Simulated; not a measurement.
**Single-point calculation of Al12Pt**

System: Al12Pt (slab, 13 atoms in the cell).
Method: DFT, r2SCAN, plane waves, PAW, PAW set soft_1, no spin polarisation.

The structure derives from an entry of the Crystallography Open Database. Figures and captions count atoms from 1; the log counts them from 0 in places.

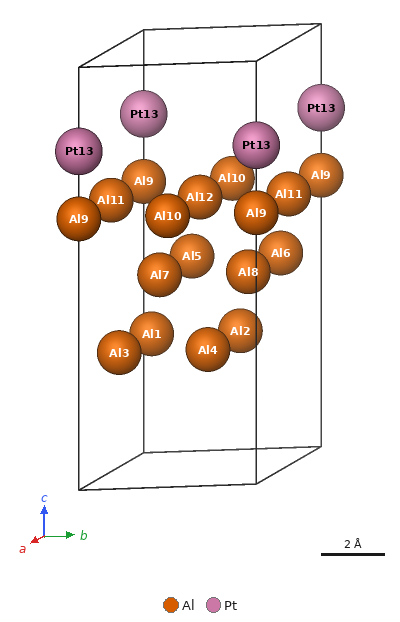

Fig. 1: The structure (spheres-only view of the cell of the calculation, with the vacuum cut short, seen slightly off an axis; atoms are numbered from 1 in the order of the input).

Input file:
```yaml
crystal:
  lattice:
    - [5.7135165837, 0.0, 0.0]
    - [-2.8567582918, 4.9480505064, 0.0]
    - [0.0, 0.0, 20.1013782055]
  atoms:
    - { symbol: Al, position: [0.3333333333, 0.1666666667, 0.1989913308] }
    - { symbol: Al, position: [0.3333333333, 0.6666666667, 0.1989913308] }
    - { symbol: Al, position: [0.8333333333, 0.1666666667, 0.1989913308] }
    - { symbol: Al, position: [0.8333333333, 0.6666666667, 0.1989913308] }
    - { symbol: Al, position: [0.1666666667, 0.3333333333, 0.3134471548] }
    - { symbol: Al, position: [0.1666666667, 0.8333333333, 0.3134471548] }
    - { symbol: Al, position: [0.6666666667, 0.3333333333, 0.3134471548] }
    - { symbol: Al, position: [0.6666666667, 0.8333333333, 0.3134471548] }
    - { symbol: Al, position: [0.0, 0.0, 0.427899924] }
    - { symbol: Al, position: [0.0, 0.5, 0.427899924] }
    - { symbol: Al, position: [0.5, 0.0, 0.427899924] }
    - { symbol: Al, position: [0.5, 0.5, 0.427899924] }
    - { symbol: Pt, position: [0.0, 0.0, 0.5375118007] }
basis:
  ecutwfc: 420
kpoints:
  mp_grid: { grid: [6, 6, 1], shift: [0.5, 0.5, 0.0] }
hamiltonian:
  xc: r2scan
  pseudopotentials: { kind: paw, paw: { folder: soft_1 } }
scf:
  occupations: { method: gaussian, width: 0.1 }
output:
  forces: true
  eigenvalues: true
efield:
  axis: 3
  dipole_correction: true
  ramp_width: 0.04
```

Launched with:
```bash
dft run input.yaml --threads 1 --pin off --max-ram 3072MiB --backend cpu --events-out ev --progress --plain --runs-dir out
```

The program's output:
```
Warning: basis.ecutwfc = 420 eV is below the records' recommended 500 eV, and the density's cutoff is lower with it unless basis.ecutrho_ratio is high enough to keep the records' density cutoff: compare with a run at a higher cutoff
Warning: crystal.symmetry: narrowed to the stabiliser of the k-point mesh — unitary ops 6 → 2; excluded 4 operations that carry a point of the 6×6×1 mesh (shift [0.5, 0.5, 0]) off the mesh (the run samples exactly the mesh kpoints.mp_grid names, as under crystal.symmetry.detect: false, and its converged state has the mesh's symmetry, not the crystal's; ε∞, the Born charges and the force constants of a linear response (`dielectric:` by the response, `phonons.method: dfpt`) are averaged over those of the crystal's operations that the state keeps within a tolerance, where `mesh_tensors`, `unaveraged_element` or `gamma_mean_max_change_ev_ang2` stands beside them; a row that `dielectric.field_direction` solves alone is averaged likewise, with nothing beside; a Γ-centred mesh of equal divisions is mapped onto itself by every operation and keeps the whole group, as does a half-shifted one under kpoints.further_shifts: images)
Engine: dft, aarch64-unknown-linux-gnu
Pseudopotentials: kind: paw
Pseudopotential: Al, paw, valence charge 3, recommended cutoff 500 eV (meta_gga), [file]
Pseudopotential: Pt, paw, valence charge 18, recommended cutoff 500 eV (meta_gga), [file]
Functional definition: r2SCAN
  parameter k0 = 0.174
  parameter k1 = 0.065
  parameter a1 = 4.9479
  exchange = r2scan_x(k0 = k0, k1 = k1, a1 = a1)
  correlation = r2scan_c
Crystal: 13 atoms, lattice volume = 568.281 Å³
Basis set: ecut = 420 eV, 11155 PW (Γ), exchange–correlation on 160×160×540 points (64 copies of the dense FFT grid, shifted against one another)
Bands: 40, of which v1, the nominal top of the filled ones, is band 27 counted from 1 (26 counted from 0)
Symmetry: 2 space group operations
k-points: 12 of 36 (time reversal used)
Non-local potential: Al, projectors of the file, l = 0: 2, l = 1: 2, l = 2: 1
Non-local potential: Pt, projectors of the file, l = 0: 3, l = 1: 2, l = 2: 2, l = 3: 1
PAW form: soft (Blöchl's): semilocal exchange-correlation on the pseudo side does not see the compensation charge
PAW frozen core: Al, regenerated for the run's functional (the file was generated under x = pbe(κ = 0.804, μ = 0.2195149727645171), c = pbe(β = 0.06672455060314922))
PAW frozen core: Pt, regenerated for the run's functional (the file was generated under x = pbe(κ = 0.804, μ = 0.2195149727645171), c = pbe(β = 0.06672455060314922))
PAW one-centre angular grid: Al, 302 points (default); XC on 160 Gauss nodes
PAW one-centre angular grid: Pt, 590 points (default); XC on 160 Gauss nodes
Initial density: superposition of atomic densities (neutral atoms: chi_scale 0, normalization atom)
Initial wavefunctions: pseudopotential atomic-orbital guess
Functional: x = r2scan, c = r2scan; τ floored in thin density (d = 2e-4 eV/Å³)
SCF iter   1: F=—  HF=-19019.745805 eV  |F-HF|=—  |Δ(HF+E_count)|=         —  Δρ=2.15e-2  dr2=1.27e1  dr2_τ=9.51e-2  ethr=3.10e-3  p=-0.000 e·Å  D=-1.93e-6 V/Å  ΔV_dip=0.00 eV  dr2_dipole=5.49e-4  V_vac-E_F(+/−)=6.44/6.44 eV  ⟨swp⟩=10.2  Hψ=2813  notcnv=0  defer=1
efield: sawtooth ramp at fractional position 0.8483 (placed from the atoms, in the widest stretch of the axis that holds none; the zero of the levels goes with the place), width 0.0400; the density the first Hamiltonian is built on has a dipole p = -0.000 e·Å; the dipole correction subtracts the counter field D = -1.93e-6 V/Å, which shifts the + side's vacuum level by +0.00 eV against the − side's; the planar-averaged density in the ramp window peaks in size at 2.1e-6 e/Å³
preconditioner: auto → LDOS  [metal: Δε(μ)=0.017 eV  Ē_g=6.231 eV  σ=0.100 eV  W_gap=0.09  n_scr=64 (ndim 8)  ℏωp=10.6 eV  f_vac=0.466  D(μ)=5.41/eV (n_scr^D=26)  β→1.0]
SCF iter   2: F=—  HF=-19018.590929 eV  |F-HF|=—  |Δ(HF+E_count)|=    1.15e0  Δρ=1.46e-2  dr2=3.78e0  dr2_τ=1.16e-1  ethr=3.10e-3  p=-0.053 e·Å  D=-1.67e-2 V/Å  ΔV_dip=0.34 eV  dr2_dipole=1.24e-1  V_vac-E_F(+/−)=4.26/3.93 eV  ⟨swp⟩=3.8  Hψ=1238  notcnv=0  defer=57
SCF iter   3: F=—  HF=-19018.135008 eV  |F-HF|=—  |Δ(HF+E_count)|=   4.56e-1  Δρ=5.21e-3  dr2=4.86e-1  dr2_τ=2.43e-2  ethr=3.10e-3  p=-0.096 e·Å  D=-3.05e-2 V/Å  ΔV_dip=0.61 eV  dr2_dipole=2.45e-3  V_vac-E_F(+/−)=5.09/4.47 eV  ⟨swp⟩=3.4  Hψ=1003  notcnv=0  defer=57
SCF iter   4: F=—  HF=-19018.026922 eV  |F-HF|=—  |Δ(HF+E_count)|=   1.08e-1  Δρ=1.08e-3  dr2=3.21e-2  dr2_τ=2.09e-3  ethr=9.01e-4  p=-0.087 e·Å  D=-2.76e-2 V/Å  ΔV_dip=0.55 eV  dr2_dipole=2.52e-3  V_vac-E_F(+/−)=4.77/4.21 eV  ⟨swp⟩=2.2  Hψ=846  notcnv=0  defer=54
SCF iter   5: F=—  HF=-19018.027713 eV  |F-HF|=—  |Δ(HF+E_count)|=   7.90e-4  Δρ=3.62e-4  dr2=1.34e-3  dr2_τ=9.07e-5  ethr=5.95e-5  p=-0.086 e·Å  D=-2.73e-2 V/Å  ΔV_dip=0.55 eV  dr2_dipole=9.31e-6  V_vac-E_F(+/−)=4.64/4.10 eV  ⟨swp⟩=2.3  Hψ=710  notcnv=0  defer=54
SCF iter   6: F=—  HF=-19018.028316 eV  |F-HF|=—  |Δ(HF+E_count)|=   6.03e-4  Δρ=1.62e-4  dr2=2.06e-4  dr2_τ=5.03e-5  ethr=2.48e-6  p=-0.083 e·Å  D=-2.64e-2 V/Å  ΔV_dip=0.53 eV  dr2_dipole=6.72e-6  V_vac-E_F(+/−)=4.60/4.06 eV  ⟨swp⟩=2.4  Hψ=781  notcnv=0  defer=54
SCF iter   7: F=—  HF=-19018.028343 eV  |F-HF|=—  |Δ(HF+E_count)|=   2.72e-5  Δρ=4.69e-5  dr2=2.19e-5  dr2_τ=2.49e-6  ethr=3.81e-7  p=-0.083 e·Å  D=-2.64e-2 V/Å  ΔV_dip=0.53 eV  dr2_dipole=1.75e-6  V_vac-E_F(+/−)=4.59/4.06 eV  ⟨swp⟩=2.2  Hψ=766  notcnv=0  defer=54
SCF iter   8: F=—  HF=-19018.028409 eV  |F-HF|=—  |Δ(HF+E_count)|=   6.62e-5  Δρ=9.84e-6  dr2=9.63e-7  dr2_τ=8.44e-8  ethr=4.06e-8  p=-0.083 e·Å  D=-2.63e-2 V/Å  ΔV_dip=0.53 eV  dr2_dipole=1.78e-7  V_vac-E_F(+/−)=4.59/4.06 eV  ⟨swp⟩=2.5  Hψ=802  notcnv=0  defer=54
SCF iter   9: F=-19018.028410 eV  HF=-19018.028410 eV  |F-HF|=1.73e-8  |Δ(HF+E_count)|=   7.02e-7  Δρ=2.24e-6  dr2=8.13e-8  dr2_τ=1.12e-9  ethr=1.85e-10  p=-0.083 e·Å  D=-2.63e-2 V/Å  ΔV_dip=0.53 eV  dr2_dipole=1.84e-8  V_vac-E_F(+/−)=4.59/4.06 eV  ⟨swp⟩=24.2  Hψ=3445  notcnv=0
SCF 1 converged in 9 iterations: F = -19018.028410 eV  dr2 = 8.13e-8
  greatest PAW one-centre occupation: 1.000 electrons in one spin orbital (limit 2), on the Pt atom at site 12 (counted from 0), in its partial waves of l = 0
```

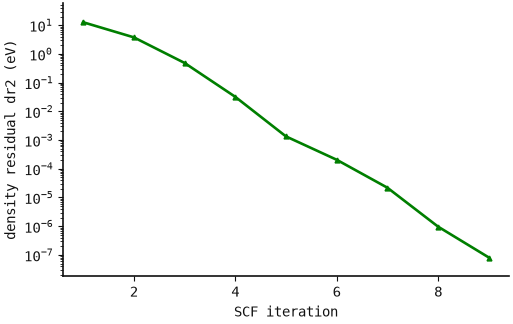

Fig. 2: Convergence of the self-consistent field: density residual dr2 against the SCF iteration. The residual falls at every step.

```
SCF converged after 9 iterations
Free energy (F): -19018.028410 eV
Harris-Foulkes:  -19018.028410 eV  (|F-HF|=1.73e-8)
Internal energy: -19018.000203 eV  (E = F + TS)
E sigma→0 (E₀):  -19018.014306 eV
Entropy (-TS):   -0.028207 eV (-2.170 meV/atom)
Fermi energy:    0.658813 eV
Dipole field:    D = -0.026196 V/Å  (p = -0.082270 e·Å, saw-weighted, corrected)
Work function:   Φ+ = 4.5857 eV   Φ− = 4.0591 eV
Levels:          The Fermi level and band energies are counted from a zero that moves with the ramp; work functions are not
--- Per-component energies (eV) ---
  E_band       = -652.857353
  E_kinetic    = 862.365784
  E_local      = -12629.773932  (includes V_loc(G=0)·N_el)
  E_nonlocal   = 321.104268
  E_hartree    = 5896.878946
  E_xc         = -629.878427
  E_vxc        = -663.129517  (∫ρ·V_xc dr)
  E_paw        = -15209.536296  (= ΣΔE_a)
  E_vpaw       = -373.136003  (= ΣTr[D̂ρ^β])
  E_aug_tail   = 0.001118  (compensation charges beyond the density's cutoff)
  E_vtau       = 35.380765  (kinetic-family band-sum trace: ∫τ·v_τ [+ j·A + Jᵃ·Aᵃ] dr)
  E_efield     = 0.001078  (sawtooth field / dipole correction)
  E_vefield    = 0.567538  (∫n·V_field dr)
  E_ewald      = 2371.790173
  E_core_change = -0.952914  (= ΣΔE_core)
  E_smearing   = -0.028207  (= −TS)
  E_closure    = -0.000000  (closes the sum)
  Σ components = -19018.028410   (vs F -19018.028410, Δ=0.00e0)
--- Forces (eV/Å), atoms counted from 1 ---
  atom   1  Al     0.09151924     0.02365503     0.01391332
  atom   2  Al    -0.01359879     0.00785127    -0.06781395
  atom   3  Al    -0.08307715     0.04796461     0.03801761
  atom   4  Al     0.02527377    -0.09108550     0.01391332
  atom   5  Al    -0.03181852     0.08353670     0.10991810
  atom   6  Al     0.07400846    -0.04272881     0.08336903
  atom   7  Al     0.01434830    -0.00828400    -0.08475308
  atom   8  Al    -0.08825416    -0.01421271     0.10991810
  atom   9  Al     0.00120460    -0.00069548    -0.76139933
  atom  10  Al     0.03701870     0.01636549     0.31331286
  atom  11  Al     0.00433642    -0.04024188     0.31331286
  atom  12  Al    -0.03021556     0.01744496     0.29857548
  atom  13  Pt    -0.00074559     0.00043047    -0.38044308
  max |Σ_I F_I| component: 1.59e-4 eV/Å
--- Band table (eV; the first three rows and the last of 12) ---
  k-point 0: bands = ["-98.0905", "-51.9969", "-51.5994", "-51.5896", "-10.4954", "-8.6928", "-5.8932", "-5.7899", "-5.7694", "-4.3314", "-4.2180", "-4.1537", "-4.0278", "-3.1004", "-2.8955", "-2.8217", "-2.7595", "-2.3220", "-1.8970", "-1.7230", "-1.4080", "-0.9425", "-0.8211", "-0.7254", "-0.5041", "-0.2899", "-0.1193", "0.1959", "0.7462", "0.9850", "1.9674", "2.0842", "2.2330", "2.3190", "2.6971", "3.5521", "3.6981", "4.5993", "4.8497", "4.9949"]
  k-point 1: bands = ["-98.0905", "-51.9969", "-51.5994", "-51.5896", "-10.0526", "-8.2557", "-7.4248", "-6.3889", "-5.6910", "-5.4330", "-4.8518", "-4.6577", "-3.3036", "-3.0501", "-2.8602", "-2.5468", "-2.1874", "-1.6475", "-1.4127", "-1.1731", "-0.8704", "-0.7194", "-0.5484", "-0.4741", "-0.1653", "0.0675", "0.3688", "0.7523", "0.9757", "1.6157", "1.6648", "1.7843", "2.6918", "2.7595", "3.1694", "3.2776", "3.9948", "4.1221", "4.2759", "4.4702"]
  k-point 2: bands = ["-98.0905", "-51.9969", "-51.5994", "-51.5895", "-9.2593", "-8.7322", "-7.4749", "-6.9526", "-6.6454", "-5.1110", "-4.9425", "-4.6877", "-4.1680", "-3.4269", "-2.4978", "-1.9676", "-1.6120", "-1.3675", "-1.2076", "-0.9154", "-0.6355", "-0.5630", "-0.4641", "-0.2589", "0.3260", "0.5000", "0.7753", "0.9612", "1.4072", "1.7634", "2.1541", "2.2585", "2.2953", "2.7448", "2.9776", "3.4369", "3.6606", "4.0382", "4.2163", "4.3933"]
  k-point 11: bands = ["-98.0905", "-51.9969", "-51.5994", "-51.5896", "-9.5232", "-8.4698", "-7.7337", "-6.6959", "-5.8777", "-5.8697", "-4.9627", "-4.2013", "-4.1546", "-3.8996", "-2.3478", "-1.9210", "-1.7523", "-1.3240", "-1.2121", "-0.8792", "-0.6388", "-0.5524", "-0.4537", "-0.2541", "-0.2539", "0.7886", "1.0363", "1.0821", "1.3432", "1.4256", "1.7650", "2.1061", "2.2563", "2.7675", "3.0971", "3.1996", "3.5391", "3.8073", "4.3259", "4.3725"]
```

Key numbers:

```csv
quantity,value
outcome,converged
electrons treated,54
free energy,−19018.0284 eV
Fermi energy,0.659 eV
gap on the k-point mesh,none (metallic)
largest force (length of the vector),0.761 eV/Å
hardware,"1 thread of Arm Neoverse N1, 24 GiB of memory available, shared host"
wall time,94 s
peak memory,1.4 GiB
```

Remarks:

Settings chosen away from the usual ones: hamiltonian.xc set to r2scan (from pbe); kpoints.mp_grid.shift set to [0.5, 0.5, 0.0]. These settings are looser than, or depart from, a standard set-up, so the numbers are not reference values for this system. The program warns: the cutoff is below the recommended one; the k-point mesh lowers the symmetry that the run can use. Spin–orbit coupling is left out, which matters for Pt.
